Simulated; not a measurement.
The input:

```
crystal:
  lattice:
    - [3.3087047032, 0.0, 0.0]
    - [0.0, 3.3087047032, 0.0]
    - [0.0, 0.0, 30.041634]
  atoms:
    - { symbol: Sn, position: [0.5, 0.5, 0.25323619] }
    - { symbol: Tl, position: [0.0, 0.0, 0.3335933931] }
    - { symbol: Sn, position: [0.5, 0.5, 0.4166705729] }
    - { symbol: Tl, position: [0.0, 0.0, 0.4999999999] }
    - { symbol: Sn, position: [0.5, 0.5, 0.5833294272] }
    - { symbol: Tl, position: [0.0, 0.0, 0.6664066073] }
    - { symbol: Sn, position: [0.5, 0.5, 0.7467638097] }
basis:
  ecutwfc: 420
kpoints:
  mp_grid: { grid: [10, 10, 1] }
  band_path:
    path: [[0.5, 0, 0], [0, 0, 0], [0.5, 0.5, 0], [0.5, 0, 0]]
    npoints: 12
hamiltonian:
  xc: pbesol
scf:
  occupations: { method: gaussian, width: 0.1 }
  n_extra_bands: 20
output:
  forces: true
  eigenvalues: true
  populations: true
  fatbands: true
  write_density: true
  write_potential: true
  elf: true
  volumetric_format: npy
efield:
  axis: 3
  dipole_correction: true
  ramp_width: 0.04
```

Command:
```bash
dft run input.yaml --threads 2 --pin off --max-ram 5632MiB --backend cpu --events-out ev --progress --plain --runs-dir out
```

What will the band structure look like? The path is X–Γ–M–X.

A metal: 7 bands cross the Fermi level along this path. Bands cross the Fermi level on every line of the path. At M the nearest levels lie 1.26 eV below and 0.45 eV above the Fermi level.

Spin-orbit coupling is left out, which matters for Tl.

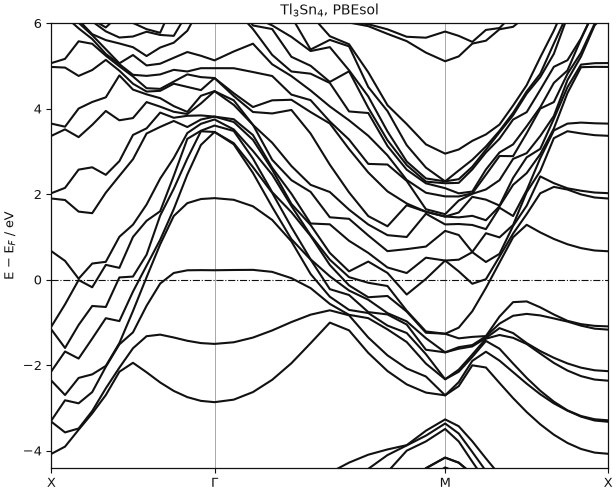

Band structure. Energies are counted from the Fermi level.

Run time: the PBEsol single point behind this (7 atoms in its input) took 41 s of wall time on 2 threads of AMD EPYC 9R14 (Zen 4), with a peak memory of 1 GiB. The host was shared with other jobs. The program was a development build.
